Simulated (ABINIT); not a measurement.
# GaAs (F-43m): a self-consistent loop beyond G0W0, cycle by cycle

Aim: iterate the self-energy on GaAs (F-43m) and follow the gap from cycle to cycle.

Program: ABINIT 10.8.3. Level of theory: PBE and many-body steps on it, plane waves. Results are calculated unless marked as measured.

**Experimental background.**

- Gap 1.51 eV: band-edge emission energy from PL (direct gap at Gamma); photoluminescence, 633 nm excitation; 77 K; bulk crystal (MBE GaAs matrix around a thin InAs wetting layer on semi-insulating GaAs (100)) (“Photoluminescence of InAs/GaAs quantum dots under direct two-photon excitation”, 2020, pmc:7331710).

- Gap 1.42 eV: band-edge photoluminescence emission energy of the GaAs substrate; time-integrated photoluminescence; 300 K; bulk crystal ((001) GaAs substrate beneath GaBiAs epilayers) (“Investigation of the anisotropic electron g factor as a probe of the electronic structure of GaBixAs1-x/GaAs epilayers”, 2014, arxiv:1409.8467).

- Gap 1.412 ± 0.01 eV: direct gap E0 at Gamma from ellipsometry; variable-angle spectroscopic ellipsometry, parametric critical-point fit; 300 K; bulk crystal (semi-insulating GaAs(001) reference substrate with native oxide) (“Evidence of valence band perturbations in GaAsN/GaAs(001): A combined variable-angle spectroscopic ellipsometry and modulated photoreflectance investigation”, 2008, arxiv:0805.2212).

- Gap 1.418 ± 0.005 eV: direct gap E0 at Gamma from PR; modulated photoreflectance, low-field lineshape fit; 300 K; bulk crystal (semi-insulating GaAs(001) reference substrate) (“Evidence of valence band perturbations in GaAsN/GaAs(001): A combined variable-angle spectroscopic ellipsometry and modulated photoreflectance investigation”, 2008, arxiv:0805.2212).

### 1. The structure

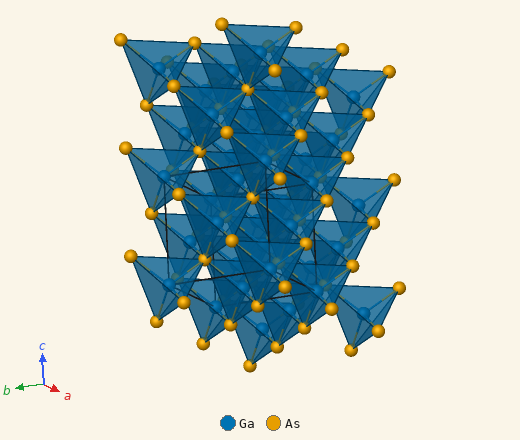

The starting structure, seen from a free direction (gallium blue, arsenic orange). 2×1×2 cells are drawn. This picture shows the conventional cell, with its axes. Some periodic images of atoms are drawn too.

As a file:

```cif
data_structure
_symmetry_space_group_name_H-M 'F-43m'
_symmetry_Int_Tables_number 216
_cell_length_a 5.6537
_cell_length_b 5.6537
_cell_length_c 5.6537
_cell_angle_alpha 90.000
_cell_angle_beta 90.000
_cell_angle_gamma 90.000
_cell_volume 180.72
loop_
_atom_site_label
_atom_site_type_symbol
_atom_site_symmetry_multiplicity
_atom_site_Wyckoff_symbol
_atom_site_fract_x
_atom_site_fract_y
_atom_site_fract_z
_atom_site_occupancy
Ga1 Ga 4 a 0.00000 0.00000 0.00000 1
As1 As 4 d 0.25000 0.25000 0.75000 1
```

The cell and positions come from the Crystallography Open Database and are kept as given unless a step says otherwise.

### 2. Empty states on the mesh, 4×4×4 mesh, 103 bands

This step: ABINIT 10.8.3; DFT, PBE, plane waves, norm-conserving pseudopotentials.

The sums over transitions need many empty states on a uniform mesh; this step solves for them.

File run.abi:

```
acell 3*1.0 Angstrom
rprim 
  0.000000000000 2.826850000000 2.826850000000
  2.826850000000 0.000000000000 2.826850000000
  2.826850000000 2.826850000000 -0.000000000000
ntypat 2
znucl 31 33
natom 2
typat 1 2
xred 
  0.000000000000 0.000000000000 0.000000000000
  0.250000000000 0.250000000000 0.250000000000
pp_dirpath "pseudos"
pseudos "Ga.upf, As.upf"
ecut 45
ngkpt 4 4 4
nshiftk 1
shiftk 0 0 0
kptopt 1
chksymbreak 0
iscf -2
irdden 1
istwfk *1
nband 103
nbdbuf 8
tolwfr 1e-09
nstep 60
prtvol 0
indata_prefix "in"
outdata_prefix "out"
tmpdata_prefix "tmp"
```

On the command line:

```console
$ OMP_NUM_THREADS=1 mpirun -n 4 abinit run.abi > log
```

Numbers of over 12 decimals in the logs are rounded to 6 here.

The program printed:

```text
.Version 10.8.3 of ABINIT. v10.8.2 released Aug 2026.

 Symmetries : space group F-4 3 m (#216); Bravais cF (face-center cubic)
[... echo of the input left out ...]
== DATASET  1 ==================================================================
-   mpi_nproc: 4, omp_nthreads: 1 (-1 if OMP is not activated)

--- !DatasetInfo
iteration_state: {dtset: 1, }
dimensions: {natom: 2, nkpt: 8, mband: 103, nsppol: 1, nspinor: 1, nspden: 1, mpw: 4477, }
cutoff_energies: {ecut:  45.0, pawecutdg:  -1.0, }
[...]
2.62694    2.62694    2.67396    2.74550    2.74550    2.74550    2.93907    2.93907
   2.93907    2.96515    2.96515    2.98546    2.98546    2.98546    3.02196    3.02196
   3.02196    3.05490    3.11383    3.11384    3.11386    3.11990    3.11992
 prteigrs : prtvol=0 or 1, do not print more k-points.

== END DATASET(S) ==============================================================
================================================================================

 -outvars: echo values of variables after computation  --------
            nband         103
             nkpt           8
          spgroup         216
 [... the other variables as echoed above ...]

 Calculation completed.
```

The job ended after 26 s (4 MPI ranks of Intel Xeon Platinum 8488C (Sapphire Rapids), shared host; peak memory 0.38 GiB).

Numbers from this step:

| Item | Value |
| --- | --- |
| gap | 0.5078 eV |
| k of the valence top | 0, 0, 0 |
| k of the conduction bottom | 0, 0, 0 |
| least direct gap | 0.5078 eV |
| k points computed | 8 |
| lowest point of the top converged band, above the valence top | 70.7099 eV |

On this mesh the gap is 0.508 eV.

The density comes from a self-consistent run that is not shown.

### 3. Screening, 4×4×4 mesh, 95 bands, screening to 136.1 eV

The RPA dielectric matrix is built and inverted for each q.

This step: RPA screening on PBE, plane waves, norm-conserving pseudopotentials.

run.abi: that of step 2 with these lines changed.

```diff
@@ -20,10 +20,11 @@
 chksymbreak 0
-iscf -2
-irdden 1
 istwfk *1
-nband 103
-nbdbuf 8
-tolwfr 1e-09
-nstep 60
-prtvol 0
+occopt 1
+irdwfk 1
+optdriver 3
+nband 95
+ecuteps 5
+inclvkb 2
+awtr 1
+symchi 1
 indata_prefix "in"
```

The program printed:

```text
.Version 10.8.3 of ABINIT. v10.8.2 released Aug 2026.

 Symmetries : space group F-4 3 m (#216); Bravais cF (face-center cubic)
[... echo of the input left out ...]
== DATASET  1 ==================================================================
-   mpi_nproc: 4, omp_nthreads: 1 (-1 if OMP is not activated)

--- !DatasetInfo
iteration_state: {dtset: 1, }
dimensions: {natom: 2, nkpt: 8, mband: 95, nsppol: 1, nspinor: 1, nspden: 1, mpw: 4477, }
cutoff_energies: {ecut:  45.0, pawecutdg:  -1.0, }
electrons: {nelect:   4.40000000E+01, charge:   0.00000000E+00, occopt:   1.00000000E+00, tsmear:   1.00000000E-02, }

 SCREENING: Calculation of the susceptibility and dielectric matrices

 Based on a program developped by R.W. Godby, V. Olevano, G. Onida, and L. Reining.
 Incorporated in ABINIT by V. Olevano, G.-M. Rignanese, and M. Torrent.
.Using double precision arithmetic ; gwpc =  8

[... cell and pseudopotentials left out ...]
--------------------------------------------------------------------------------

 ==== K-mesh for the wavefunctions ====
 Number of points in the irreducible wedge :     8
[... list of points left out ...]
 Together with 24 symmetry operations and time-reversal symmetry
 yields    64 points in the full Brillouin Zone.

 ==== Q-mesh for the screening function ====
 Number of points in the irreducible wedge :     8
[... list of points left out ...]
 Together with 24 symmetry operations and time-reversal symmetry
 yields    64 points in the full Brillouin Zone.

 setmesh: FFT mesh size selected  =    32x   32x   32
          total number of points  =        32768

 vcoul_init : cutoff-mode = AUXILIARY_FUNCTION
 q-points for optical limit:   1
     1)      0.000010    0.000020    0.000030

- screening: taking advantage of time-reversal symmetry
- Maximum band index for partially occupied states nbvw = 22
- Remaining bands to be divided among processors   nbcw = 73
- Number of bands treated by each node ~18

 Number of electrons calculated from density =   44.0000; Expected =   44.0000
 average of density, n =  0.144317
 r_s =    1.1827
 omega_plasma =   36.6450 [eV]

 calculating chi0 at frequencies [eV] :
  1    0.000000E+00    0.000000E+00
  2    0.000000E+00    3.664498E+01

--------------------------------------------------------------------------------
  q-point number  1        q = ( 0.000000, 0.000000, 0.000000) [r.l.u.]
--------------------------------------------------------------------------------
[... chi0 elements left out ...]
 For q-point:  0.000010 0.000020 0.000030
  dielectric constant = 140.4423
  dielectric constant without local fields = 149.5573

  Average fulfillment of the sum rule on Im[epsilon] for q-point    1 :     30.29  [%]
[... wings left out ...]
  q-point number  2        q = ( 0.250000, 0.000000, 0.000000) [r.l.u.]
--------------------------------------------------------------------------------
[... chi0 elements left out ...]
  Average fulfillment of the sum rule on Im[epsilon] for q-point    2 :     35.93  [%]

 [... 6 further q-points ...]
```

The job ended after 38 s (4 MPI ranks; peak memory 1.1 GiB).

This step gave:

```
ε∞ with local fields, on this mesh, along the program's q direction : 140.4
the same without local fields                                       : 149.6
plasma frequency                                                    : 36.65 eV
plane waves in the screening matrix                                 : 169
```

Local fields lower ε∞ by 6 %. The value itself is an artefact of the mesh, where one narrow direct gap carries too much weight.

### 4. G0W0

The self-energy is evaluated for the states that the input lists, and the levels follow from it, in one-shot runs by the linearised quasiparticle equation.

This step: G0W0 on PBE, plane waves, norm-conserving pseudopotentials.

run.abi: that of step 3 with these lines changed.

```diff
@@ -23,8 +23,15 @@
 irdwfk 1
-optdriver 3
+optdriver 4
 nband 95
+gwcalctyp 0
+ecutsigx 45
+symsigma 1
+nkptgw 1
+kptgw 
+  0.0000000000 0.0000000000 0.0000000000
+bdgw 
+  20 26
 ecuteps 5
-inclvkb 2
-awtr 1
-symchi 1
+irdscr 1
+ppmodel 1
 indata_prefix "in"
```

The program printed:

```text
.Version 10.8.3 of ABINIT. v10.8.2 released Aug 2026.

 Symmetries : space group F-4 3 m (#216); Bravais cF (face-center cubic)
[... echo of the input left out ...]
== DATASET  1 ==================================================================
-   mpi_nproc: 4, omp_nthreads: 1 (-1 if OMP is not activated)

--- !DatasetInfo
iteration_state: {dtset: 1, }
dimensions: {natom: 2, nkpt: 8, mband: 95, nsppol: 1, nspinor: 1, nspden: 1, mpw: 4477, }
cutoff_energies: {ecut:  45.0, pawecutdg:  -1.0, }
electrons: {nelect:   4.40000000E+01, charge:   0.00000000E+00, occopt:   1.00000000E+00, tsmear:   1.00000000E-02, }

 SIGMA: Calculation of the GW corrections

 Based on a program developped by R.W. Godby, V. Olevano, G. Onida, and L. Reining.
 Incorporated in ABINIT by V. Olevano, G.-M. Rignanese, and M. Torrent.
.Using double precision arithmetic ; gwpc =  8

[... cell and pseudopotentials left out ...]
--------------------------------------------------------------------------------

 ==== K-mesh for the wavefunctions ====
 Number of points in the irreducible wedge :     8
[... list of points left out ...]
 Together with 24 symmetry operations and time-reversal symmetry
 yields    64 points in the full Brillouin Zone.

 ==== Q-mesh for screening function ====
 Number of points in the irreducible wedge :     8
[... list of points left out ...]
 Together with 24 symmetry operations and time-reversal symmetry
 yields    64 points in the full Brillouin Zone.

 vcoul_init : cutoff-mode = AUXILIARY_FUNCTION
 q-points for optical limit:   1
     1)      0.000010    0.000020    0.000030
 setmesh: FFT mesh size selected  =    45x   45x   45
          total number of points  =        91125

 Number of electrons calculated from density =   44.0000; Expected =   44.0000
 average of density, n =  0.144317
 r_s =    1.1827
 omega_plasma =   36.6450 [eV]

 === KS Band Gaps ===
  >>>> For spin  1
   Minimum direct gap =   0.5078 [eV], located at k-point      :   0.0000  0.0000  0.0000
   Fundamental gap    =   0.5078 [eV], Top of valence bands at :   0.0000  0.0000  0.0000
                                       Bottom of conduction at :   0.0000  0.0000  0.0000
 SIGMA fundamental parameters:
 PLASMON POLE MODEL  1
 number of plane-waves for SigmaX                 4477
 number of plane-waves for SigmaC and W            169
 number of plane-waves for wavefunctions          4477
 number of bands                                    95
 number of independent spin polarizations            1
 number of spinorial components                      1
 number of k-points in IBZ                           8
 number of q-points in IBZ                           8
 number of symmetry operations                      24
 number of k-points in BZ                           64
 number of q-points in BZ                           64
 number of frequencies for dSigma/dE                 9
 frequency step for dSigma/dE [eV]                0.25
 number of omega for Sigma on real axis              0
 max omega for Sigma on real axis  [eV]           0.00
 zcut for avoiding poles [eV]                     0.10

 EPSILON^-1 parameters (SCR file):
 dimension of the eps^-1 matrix on file            169
 dimension of the eps^-1 matrix used               169
 number of plane-waves for wavefunctions          4477
 number of bands                                    95
 number of q-points in IBZ                           8
 number of frequencies                               2
 number of real frequencies                          1
 number of imag frequencies                          1

 matrix elements of self-energy operator (all in [eV])

 Perturbative Calculation

--- !SelfEnergy_ee
iteration_state: {dtset: 1, }
kpoint     : [   0.000,    0.000,    0.000, ]
spin       : 1
KS_gap     :    0.508
QP_gap     :    1.150
Delta_QP_KS:    0.642
data: !SigmaeeData |
     Band     E0 <VxcDFT>   SigX SigC(E0)      Z dSigC/dE  Sig(E)    E-E0       E
       20   5.666 -14.357 -16.013   1.282   0.798  -0.253 -14.655  -0.299   5.368
       21   5.666 -14.357 -16.013   1.282   0.798  -0.253 -14.655  -0.299   5.368
       22   5.666 -14.357 -16.013   1.282   0.798  -0.253 -14.655  -0.299   5.368
       23   6.174 -14.700 -10.607  -3.664   0.802  -0.247 -14.356   0.344   6.518
       24   9.403 -11.528  -7.015  -4.242   0.801  -0.248 -11.310   0.217   9.621
       25   9.403 -11.528  -7.015  -4.242   0.801  -0.248 -11.310   0.217   9.621
       26   9.403 -11.528  -7.015  -4.242   0.801  -0.248 -11.310   0.217   9.621

== END DATASET(S) ==============================================================
================================================================================

 -outvars: echo values of variables after computation  --------
           etotal      0.0000000000E+00
            nband          95
             nkpt           8
          spgroup         216
 [... the other variables as echoed above ...]

 Calculation completed.
```

It took 5.4 s on 4 MPI ranks; peak memory 0.78 GiB.

Numbers from this step:

```
G0W0 gap on the points computed              : 1.150 eV
starting gap on the mesh                     : 0.5078 eV
k of the valence top                         : 0, 0, 0
k of the conduction bottom                   : 0, 0, 0
Z at the valence top                         : 0.798
Z at the conduction bottom                   : 0.802
least direct G0W0 gap on the computed points : 1.150 eV
```

The gap on the mesh goes from 0.51 eV to 1.15 eV, a correction of +0.64 eV.

### 5. Self-consistent COHSEX, cycle 1

This step: self-consistent COHSEX on PBE, plane waves, norm-conserving pseudopotentials.

run.abi: that of step 4 with these lines changed.

```diff
@@ -25,13 +25,27 @@
 nband 95
-gwcalctyp 0
+gwcalctyp 27
 ecutsigx 45
-symsigma 1
-nkptgw 1
+symsigma 0
+nkptgw 8
 kptgw 
   0.0000000000 0.0000000000 0.0000000000
+  0.2500000000 0.0000000000 0.0000000000
+  0.5000000000 0.0000000000 0.0000000000
+  0.2500000000 0.2500000000 0.0000000000
+  0.5000000000 0.2500000000 0.0000000000
+  -0.2500000000 0.2500000000 0.0000000000
+  0.5000000000 0.5000000000 0.0000000000
+  -0.2500000000 0.5000000000 0.2500000000
 bdgw 
-  20 26
+  20 32
+  20 32
+  20 32
+  20 32
+  20 32
+  20 32
+  20 32
+  20 32
 ecuteps 5
 irdscr 1
-ppmodel 1
+rhoqpmix 0.3
 indata_prefix "in"
```

The program printed:

```text
.Version 10.8.3 of ABINIT. v10.8.2 released Aug 2026.

 Symmetries : space group F-4 3 m (#216); Bravais cF (face-center cubic)
[... echo of the input left out ...]
== DATASET  1 ==================================================================
-   mpi_nproc: 4, omp_nthreads: 1 (-1 if OMP is not activated)

--- !DatasetInfo
iteration_state: {dtset: 1, }
dimensions: {natom: 2, nkpt: 8, mband: 95, nsppol: 1, nspinor: 1, nspden: 1, mpw: 4477, }
cutoff_energies: {ecut:  45.0, pawecutdg:  -1.0, }
electrons: {nelect:   4.40000000E+01, charge:   0.00000000E+00, occopt:   1.00000000E+00, tsmear:   1.00000000E-02, }

 SIGMA: Calculation of the GW corrections

 Based on a program developped by R.W. Godby, V. Olevano, G. Onida, and L. Reining.
 Incorporated in ABINIT by V. Olevano, G.-M. Rignanese, and M. Torrent.
.Using double precision arithmetic ; gwpc =  8

[... cell and pseudopotentials left out ...]
--------------------------------------------------------------------------------

 ==== K-mesh for the wavefunctions ====
 Number of points in the irreducible wedge :     8
[... list of points left out ...]
 Together with 24 symmetry operations and time-reversal symmetry
 yields    64 points in the full Brillouin Zone.

 ==== Q-mesh for screening function ====
 Number of points in the irreducible wedge :     8
[... list of points left out ...]
 Together with 24 symmetry operations and time-reversal symmetry
 yields    64 points in the full Brillouin Zone.

 vcoul_init : cutoff-mode = AUXILIARY_FUNCTION
 q-points for optical limit:   1
     1)      0.000010    0.000020    0.000030
 setmesh: FFT mesh size selected  =    45x   45x   45
          total number of points  =        91125

 Number of electrons calculated from density =   44.0000; Expected =   44.0000
[...]
spin       : 1
KS_gap     :    4.146
QP_gap     :    5.147
Delta_QP_KS:    1.002
data: !SigmaeeData |
     Band     E_DFT   <VxcDFT>   E(N-1)  <Hhartree>   SigX  SigC[E(N-1)]    Z     dSigC/dE  Sig[E(N)]  DeltaE  E(N)_pert E(N)_diago
[...]
--- !SelfEnergy_ee
iteration_state: {dtset: 1, }
kpoint     : [  -0.250,    0.500,    0.250, ]
spin       : 1
KS_gap     :    7.962
QP_gap     :    9.395
Delta_QP_KS:    1.433
data: !SigmaeeData |
     Band     E_DFT   <VxcDFT>   E(N-1)  <Hhartree>   SigX  SigC[E(N-1)]    Z     dSigC/dE  Sig[E(N)]  DeltaE  E(N)_pert E(N)_diago
[...]
31    22.504    -9.299    22.504    31.802    -3.168    -7.099     1.000     0.000   -10.267    -0.969    21.535    21.537
       32    23.433    -9.872    23.433    33.306    -3.645    -7.102     1.000     0.000   -10.747    -0.875    22.558    22.561

 New Fermi energy :        1.507374E-01 Ha ,    4.101774E+00 eV

 === QP Band Gaps ===
  >>>> For spin  1
   Minimum direct gap =   1.4185 [eV], located at k-point      :   0.0000  0.0000  0.0000
   Fundamental gap    =   1.4185 [eV], Top of valence bands at :   0.0000  0.0000  0.0000
                                       Bottom of conduction at :   0.0000  0.0000  0.0000

 writing QP data on file : out_QPS

 Convergence of QP corrections
 >>>>> For spin  1 <<<<<
.  kptgw no:  1; Maximum DeltaE = ( -12.742   0.000) for band index:  2
.  kptgw no:  2; Maximum DeltaE = ( -13.795   0.000) for band index:  1
.  kptgw no:  3; Maximum DeltaE = (  -1.308   0.000) for band index:  1
[...]
.  kptgw no:  7; Maximum DeltaE = (  -0.935   0.000) for band index:  1
.  kptgw no:  8; Maximum DeltaE = (  -1.230   0.000) for band index:  1

== END DATASET(S) ==============================================================
================================================================================

 -outvars: echo values of variables after computation  --------
           etotal      0.0000000000E+00
            nband          95
             nkpt           8
          spgroup         216
 [... the other variables as echoed above ...]

 Calculation completed.
```

Wall time 82 s (4 MPI ranks); peak memory 1.4 GiB.

Numbers from this step:

```yaml
quasiparticle_gap_on_the_mesh: 1.418 eV
gap_of_the_density_functional_on_the_mesh: 0.5078 eV
k_of_the_valence_top: 0, 0, 0
k_of_the_conduction_bottom: 0, 0, 0
z_at_the_valence_top: 1
z_at_the_conduction_bottom: 1
least_direct_quasiparticle_gap_on_the_computed_points: 1.418 eV
```

Against G0W0 in ABINIT (4×4×4 mesh, 95 bands, screening to 136.1 eV, Godby-Needs plasmon pole), the gap moves by +0.268 eV.

[end of part 1 of 3]

[Paths, hosts, dates, memory and timing lines, banners, echoed tables and standing remarks are left out of the program output.]

[Logs are printed without paths, hosts, clocks, repeated set-up lines and the standing remarks that a program may print on its own settings, such as how far it seeks lower states.]

[Runs of the session that timed out or met a known fault of the program may be left out.]

[Hosts, paths, dates, database ids (printed as entryN), source tags and the programs' standing remarks are cut or masked in the printed files.]

[G0W0 gaps are taken among the corrected bands and points alone; a level outside them can change the order at an edge.]

[Where the unnamed code stands beside ABINIT at settings called matched, ABINIT's density can come from a denser mesh and the files from another edition; pairs whose starting gaps differed by over 0.03 eV were left out, so agreement reads better than it is.]
